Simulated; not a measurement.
# Monolayer BiBrO: surface electronic structure

Aim: the bands that angle-resolved photoemission would see on monolayer BiBrO, and the vacuum level.

Method: DFT, r2SCAN, plane-wave PAW, default files, scalar-relativistic, in the first sound run; inputs show where later runs differ.

The database entry behind the starting cell differs from later determinations by our own check (0.1 to 0.3 % short, probably kX units), so it need not match the best structure at ambient conditions.

**1. The structure**

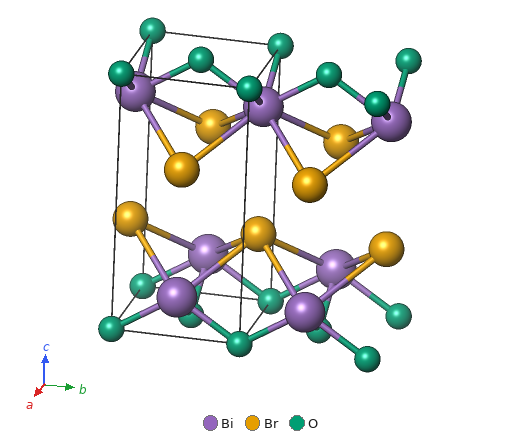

The cell as given, slightly off an axis (bismuth purple, bromine orange, oxygen teal). 1×2×1 cells are drawn. Some periodic images of atoms are drawn too.

**2. The crystal that the slab is cut from**

The crystal itself, as given and without relaxation, is the reference for what the surface changes.

File input.yaml:

```yaml
crystal:
  lattice:
    - [3.916, 0.0, 0.0]
    - [0.0, 3.916, 0.0]
    - [0.0, 0.0, 8.077]
  atoms:
    - { symbol: Bi, position: [0.5, 0.0, 0.846] }
    - { symbol: Bi, position: [0.0, 0.5, 0.154] }
    - { symbol: Br, position: [0.5, 0.0, 0.347] }
    - { symbol: Br, position: [0.0, 0.5, 0.653] }
    - { symbol: O, position: [0.5, 0.5, 0.0] }
    - { symbol: O, position: [0.0, 0.0, 0.0] }
kpoints:
  mp_grid: { grid: [8, 8, 4] }
scf:
  occupations: { method: fermi_dirac, width: 0.02 }
  n_extra_bands: 12
hamiltonian:
  xc: r2scan
  pseudopotentials: { kind: paw }
output:
  forces: true
  stress: true
  efg: { contact_densities: true }
  dos:
    projected: true
    de: 0.05
    e_range: [-30, 12]
    nscf_kmesh: { grid: [10, 10, 6] }
```

Started as:

```console
$ dft run input.yaml --threads 2 --pin off --max-ram 4096MiB --backend cpu --events-out ev --progress --plain --runs-dir out
```

Numbers of over 12 decimals in the logs are rounded to 6 here.

The log of the run:

```text
scf.n_extra_bands = 12 over 28 filled bands (N_el = 56.0): the run solves 40 bands
Bi: output.efg is read without spin–orbit coupling, which moves field gradients at and beside such atoms by some per cent and up to a factor of two; PAW files take it under magnetization.noncollinear and magnetization.spin_orbit
Engine: dft, aarch64-unknown-linux-gnu
Pseudopotentials: kind: paw
Pseudopotential: Bi, paw, valence charge 15, recommended cutoff 500 eV (meta_gga), Bi.paw
Pseudopotential: Br, paw, valence charge 7, recommended cutoff 500 eV (meta_gga), Br.paw
Pseudopotential: O, paw, valence charge 6, recommended cutoff 500 eV (meta_gga), O.paw
Functional definition: r2SCAN
  parameter k0 = 0.174
  parameter k1 = 0.065
  parameter a1 = 4.9479
  exchange = r2scan_x(k0 = k0, k1 = k1, a1 = a1)
  correlation = r2scan_c
Crystal: 6 atoms, lattice volume = 123.861 Å³
Basis set: ecut = 500 eV, 3133 PW (Γ), exchange–correlation on 120×120×240 points (64 copies of the dense FFT grid, shifted against one another)
Bands: 40, of which v1, the nominal top of the filled ones, is band 28 counted from 1 (27 counted from 0)
Symmetry: 16 space group operations
Space group: P4/nmm (ITA 129), of the structure as read, at distance tolerance 5.0e-5 Å
k-points: 45 of 256
Non-local potential: Bi, projectors of the file, l = 0: 2, l = 1: 2, l = 2: 2, l = 3: 2
Non-local potential: Br, projectors of the file, l = 0: 2, l = 1: 2, l = 2: 2
Non-local potential: O, projectors of the file, l = 0: 2, l = 1: 2, l = 2: 1
PAW form: soft (Blöchl's): semilocal exchange-correlation on the pseudo side does not see the compensation charge
PAW frozen core: Bi, regenerated for the run's functional (the file was generated under x = pbe(κ = 0.804, μ = 0.219515), c = pbe(β = 0.066725))
PAW frozen core: Br, regenerated for the run's functional (the file was generated under x = pbe(κ = 0.804, μ = 0.219515), c = pbe(β = 0.066725))
PAW frozen core: O, regenerated for the run's functional (the file was generated under x = pbe(κ = 0.804, μ = 0.219515), c = pbe(β = 0.066725))
PAW one-centre angular grid: Bi, 590 points (default); XC on 160 Gauss nodes
PAW one-centre angular grid: Br, 302 points (default); XC on 160 Gauss nodes
PAW one-centre angular grid: O, 302 points (default); XC on 160 Gauss nodes
Initial density: superposition of atomic densities (neutral atoms: chi_scale 0, normalization atom), corrected by the library's trained network
Initial wavefunctions: pseudopotential atomic-orbital guess
Functional: x = r2scan, c = r2scan; τ floored in thin density (d = 2e-4 eV/Å³)
SCF iter   1: F=—  HF=-31547.143782 eV  |F-HF|=—  |Δ(HF+E_count)|=         —  Δρ=6.39e-3  dr2=6.28e-2  dr2_τ=1.22e-1  ethr=1.77e-3  ⟨swp⟩=7.5  Hψ=8790  notcnv=0  defer=52
preconditioner: auto → Resta (q_TF=auto, 2.390 Å⁻¹)  ε∞=2.5  [insulator: Δε(μ)=2.600 eV  Ē_g=20.082 eV  σ=0.020 eV  W_gap=1.00  n_scr=30 (ndim 8)  ℏωp=25.0 eV  f_vac=0.001  D(μ)=0.00/eV (n_scr^D=0)  ε∞_Penn≈2.5]
SCF iter   2: F=—  HF=-31547.212028 eV  |F-HF|=—  |Δ(HF+E_count)|=   6.82e-2  Δρ=3.45e-3  dr2=8.83e-3  dr2_τ=1.37e-3  ethr=1.12e-4  ⟨swp⟩=2.1  Hψ=3241  notcnv=0  defer=273
SCF iter   3: F=—  HF=-31547.212868 eV  |F-HF|=—  |Δ(HF+E_count)|=   8.39e-4  Δρ=1.09e-3  dr2=1.34e-3  dr2_τ=1.34e-4  ethr=1.58e-5  ⟨swp⟩=2.7  Hψ=2476  notcnv=0  defer=273
SCF iter   4: F=—  HF=-31547.213006 eV  |F-HF|=—  |Δ(HF+E_count)|=   1.39e-4  Δρ=5.39e-4  dr2=4.38e-4  dr2_τ=3.74e-5  ethr=2.39e-6  ⟨swp⟩=2.0  Hψ=2550  notcnv=0  defer=273
SCF iter   5: F=—  HF=-31547.212946 eV  |F-HF|=—  |Δ(HF+E_count)|=   6.06e-5  Δρ=1.09e-4  dr2=6.53e-6  dr2_τ=8.28e-7  ethr=7.83e-7  ⟨swp⟩=2.3  Hψ=2058  notcnv=0  defer=273
SCF iter   6: F=—  HF=-31547.212973 eV  |F-HF|=—  |Δ(HF+E_count)|=   2.73e-5  Δρ=3.79e-5  dr2=1.50e-6  dr2_τ=1.29e-7  ethr=1.17e-8  ⟨swp⟩=3.0  Hψ=2917  notcnv=0  defer=273
SCF iter   7: F=-31547.212973 eV  HF=-31547.212973 eV  |F-HF|=8.73e-9  |Δ(HF+E_count)|=   4.50e-8  Δρ=3.88e-6  dr2=1.41e-8  dr2_τ=1.49e-9  ethr=1.79e-10  ⟨swp⟩=11.0  Hψ=10834  notcnv=0
SCF 1 converged in 7 iterations: F = -31547.212973 eV  dr2 = 1.41e-8
  greatest PAW one-centre occupation: 0.990 electrons in one spin orbital (limit 2), on the Bi atom at site 1 (counted from 0), in its partial waves of l = 2
NSCF: frozen V_eff on 84 k-points
SCF converged after 7 iterations
Free energy (F): -31547.212973 eV
Harris-Foulkes:  -31547.212973 eV  (|F-HF|=8.73e-9)
Internal energy: -31547.212973 eV  (E = F + TS)
E sigma→0 (E₀):  -31547.212973 eV
Fermi energy:    8.637785 eV
--- Per-component energies (eV) ---
  E_band       = -263.865657
  E_kinetic    = 1221.961818
  E_local      = -5445.288211  (includes V_loc(G=0)·N_el)
  E_nonlocal   = 1366.867735
  E_hartree    = 1995.064580
  E_xc         = -933.541652
  E_vxc        = -756.210912  (∫ρ·V_xc dr)
  E_paw        = -26237.219356  (= ΣΔE_a)
  E_vpaw       = -686.917677  (= ΣTr[D̂ρ^β])
  E_aug_tail   = 0.001290  (compensation charges beyond the density's cutoff)
  E_vtau       = 45.588592  (kinetic-family band-sum trace: ∫τ·v_τ [+ j·A + Jᵃ·Aᵃ] dr)
  E_ewald      = -3516.430001
  E_core_change = 1.370825  (= ΣΔE_core)
  E_smearing   = -0.000000  (= −TS)
  E_closure    = 0.000000  (closes the sum)
  Σ components = -31547.212973   (vs F -31547.212973, Δ=0.00e0)
--- Forces (eV/Å), atoms counted from 1 ---
  atom   1  Bi    -0.00000000     0.00000000    -0.05637577
  atom   2  Bi     0.00000000     0.00000000     0.05637577
  atom   3  Br     0.00000000     0.00000000    -0.09044270
  atom   4  Br    -0.00000000     0.00000000     0.09044270
  atom   5  O     -0.00000000     0.00000000     0.00000000
  atom   6  O      0.00000000     0.00000000    -0.00000000
  max |Σ_I F_I| component: 1.39e-17 eV/Å
--- Stress (GPa, compression-positive) ---
        1.487720       0.000000      -0.000000
        0.000000       1.487720      -0.000000
       -0.000000      -0.000000       1.421827
  P = ⅓ Tr σ = 1.4658 GPa (14.658 kbar)
--- PAW observables at the nuclei: V_zz in 10²¹ V/m², potentials from the cell's mean, atoms counted from 1 ---
  atom   1  Bi V_zz =    -9.647624   η = 0.0000   by run symmetry: allowed
            electrostatic potential = -17828.779490 V   contact ρ = 17899289.873933 e/Å³
  atom   2  Bi V_zz =    -9.647624   η = 0.0000   by run symmetry: allowed
            electrostatic potential = -17828.779490 V   contact ρ = 17899289.873933 e/Å³
  atom   3  Br V_zz =    -4.748729   η = 0.0000   by run symmetry: allowed
            electrostatic potential = -4912.368804 V   contact ρ = 293001.488707 e/Å³
  atom   4  Br V_zz =    -4.748729   η = 0.0000   by run symmetry: allowed
            electrostatic potential = -4912.368804 V   contact ρ = 293001.488707 e/Å³
  atom   5  O  V_zz =    -0.608545   η = 0.0000   by run symmetry: allowed
            electrostatic potential = -625.698452 V   contact ρ = 2153.981665 e/Å³
  atom   6  O  V_zz =    -0.608545   η = 0.0000   by run symmetry: allowed
            electrostatic potential = -625.698452 V   contact ρ = 2153.981665 e/Å³
--- Band table (eV; the first three rows and the last of 45) ---
  k-point 0: bands = [... 24 lower, 6.2008, 6.4869, 6.4869, 6.6556, 10.1290, 11.0143, 12.7461, 12.7461, ... 8 higher]
  k-point 1: bands = [... 24 lower, 6.2287, 6.6629, 6.6629, 6.9024, 9.9951, 10.6925, 12.6608, 12.6608, ... 8 higher]
  k-point 2: bands = [... 24 lower, 6.3157, 6.7819, 6.7819, 7.1377, 9.8975, 10.3353, 12.5789, 12.5789, ... 8 higher]
  k-point 44: bands = [... 24 lower, 6.1309, 6.1309, 6.1697, 6.1697, 11.7855, 11.7855, 13.1570, 13.1570, ... 8 higher]
```

Run time: 27 s. Hardware: 2 threads of Arm Neoverse V2, shared host; peak memory 0.76 GiB.

This step gave:

```
free energy                                    : -31547.2130 eV
Fermi energy                                   : 8.638 eV
symmetry operations                            : 16
pressure                                       : 1.466 GPa
gap on the k-mesh                              : 2.553 eV
zero of energy                                 : valence-band maximum
share of occupied states in no projected shell : 0.0039 of the occupied states in the window
```

The DOS has structure finer than the step of the table below, so its rows give means over 5 eV, whole bins alone (the curve runs from -24.6 to 10.9 eV). Peaks (eV: height): total -22.8: 133; Br 4p -1.3: 5.64, -0.8: 7.89; O 2p -5.0: 2.89, -3.3: 2.99, -2.5: 2.45, -1.3: 4.31; Bi 6s -9.9: 4.13, -0.2: 0.606; Bi 6p -5.0: 1.23, -3.3: 1.48, 4.8: 2.83, 5.3: 5.12.

Table of DOS by E, zero at the valence-band maximum; means over each step; 7 of 8 lines; values in states/eV/cell:

```
E (eV)  total    Br 4p     O 2p   Bi 6s    Bi 6p     O 2s    Br 4s
   -20  0.743   9.5e-4  0.00291  0.0379   0.0862    0.578   5.1e-4
   -15  0.857  0.00331  0.00215  0.0132   0.0472   0.0565    0.730
   -10  0.795   0.0249    0.127   0.582  0.00325   0.0376   0.0196
    -5   1.83    0.347    0.984  0.0249    0.421   0.0155   0.0159
     0   2.98     1.81    0.884   0.114    0.125  0.00662  0.00505
     5   2.40    0.195    0.331  0.0232     1.61   0.0641   0.0272
```

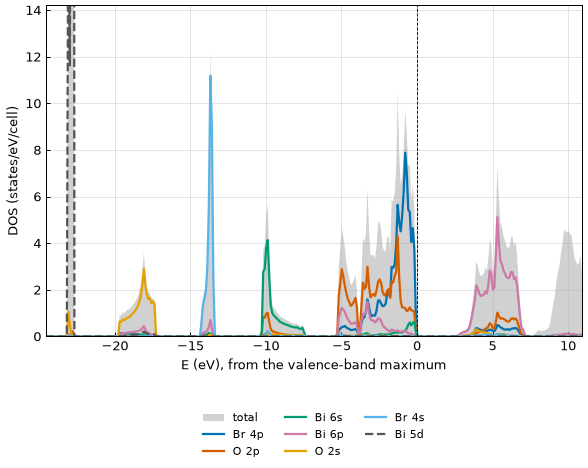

DOS, plotted against E. The peaks of deep states run off the scale.

Maxima picked by a test of local sharpness, so broad peaks and shoulders can be missing; peaks within 0.45 eV of a curve's cut are left out. Valence peaks, by row:

```
photon energy (eV)  binding energy (eV)  height (% of the maximum within 13 eV)  main shell  its share (%)
              21.2                9.903                                   7.846        O 2p          56.26
              21.2                4.803                                   29.54        O 2p          71.16
              21.2                3.253                                   44.07        O 2p          57.81
              21.2                2.453                                   48.35        O 2p          55.27
              21.2                1.253                                   95.09       Br 4p          60.75
              21.2               0.7533                                     100       Br 4p          81.59
               150                22.85                                   96.04       Bi 5d          96.14
               150                18.15                                   37.55        O 2s          84.78
               150                 13.7                                   22.67       Br 4s          83.63
               150                9.903                                   16.13        O 2p           51.9
               150                4.853                                   45.69        O 2p          87.37
               150                3.253                                   59.97        O 2p          80.52
               150                2.453                                   63.52        O 2p          79.75
               150                1.253                                     100        O 2p           67.4
               150               0.8033                                   77.33       Br 4p          55.08
              1487                22.85                                   474.4       Bi 5d          99.62
              1487                 13.7                                   44.04       Br 4s          82.38
              1487                9.903                                   18.74       Bi 6s          63.61
              1487                4.803                                   14.94       Br 4p          32.53
              1487                3.253                                   26.85       Br 4p          56.42
              1487               0.7533                                     100       Br 4p          92.54
              5415                22.85                                   633.7       Bi 5d          99.74
              5415                 13.7                                   77.34       Br 4s          85.42
              5415                9.903                                   40.73       Bi 6s          78.72
              5415                4.803                                   21.51       Bi 6p          52.49
              5415                3.253                                   34.27       Br 4p          41.45
              5415                2.453                                   34.51       Br 4p           55.1
              5415               0.7533                                     100       Br 4p          86.77
              9252                22.85                                   620.6       Bi 5d           99.7
              9252                 13.7                                   101.4       Br 4s          87.39
              9252                9.903                                   62.62       Bi 6s          84.55
              9252                4.853                                   27.35       Bi 6p          60.56
              9252                3.253                                   41.16       Bi 6p          48.86
              9252                2.503                                   39.08       Br 4p          44.42
              9252               0.7533                                     100       Br 4p          80.65
```

Recipe: projected DOS times atomic cross section and asymmetry factor (unpolarised light, 45° from the beam), occupied states only, Fermi edge at 300 K, a Lorentzian width of 0.1 eV growing by 0.08 eV per eV of binding energy, and a resolution of 0.1 eV. Curves are cut 10 eV under the photon energy, above any shell that the free atom's threshold puts out of reach, or at the lower edge of the window: 11.2 eV at 21.2 eV, 24.6 eV at 150 eV, 24.6 eV at 1486.7 eV, 24.6 eV at 5414.7 eV and 24.6 eV at 9251.7 eV. Matrix elements of the solid and inelastic losses aren't modelled, nor non-dipole terms, which matter above 3 keV.

How the area divides among the shells (%):

```
shell  21.2 eV  150 eV  1486.7 eV  5414.7 eV  9251.7 eV
Bi 6s      2.5     1.5        2.0        4.0        6.4
Bi 6p      5.3     1.1        1.2        2.3        3.3
Bi 5d      0.0    34.9       79.3       79.6       75.4
Br 4s      0.0     5.2        4.4        6.0        7.8
Br 4p     48.4     9.8        9.3        6.6        5.9
 O 2s      0.0    15.6        3.1        1.4        1.2
 O 2p     43.8    31.9        0.7        0.1        0.1
```

Cross sections used, in Mb an electron:

```
shell  21.2 eV  150 eV  1486.7 eV  5414.7 eV  9251.7 eV
Bi 6s     0.44   0.011     5.5e-4     6.3e-5     2.3e-5
Bi 6p      1.4  0.0081     3.6e-4     3.9e-5     1.3e-5
Bi 5d        -   0.062     0.0041     2.3e-4     4.9e-5
Br 4s        -   0.046     0.0013     9.5e-5     2.9e-5
Br 4p      3.2   0.026     8.7e-4     3.2e-5     6.5e-6
 O 2s        -    0.15     9.4e-4     2.4e-5     4.8e-6
 O 2p      2.7   0.098     6.3e-5     4.6e-7     5.3e-8
```

(Part 1 of 4 ends here.)

[Logs are printed without paths, hosts, clocks, repeated set-up lines and the standing remarks that a program may print on its own settings, such as how far it seeks lower states.]

[Hosts, paths, dates, database ids (printed as entryN), source tags and the programs' standing remarks are cut or masked in the printed files.]

[Maps of the electrostatic potential energy from the program leave out the sawtooth potential of an applied field or a dipole correction, so their vacuum need not be flat; work functions include it.]
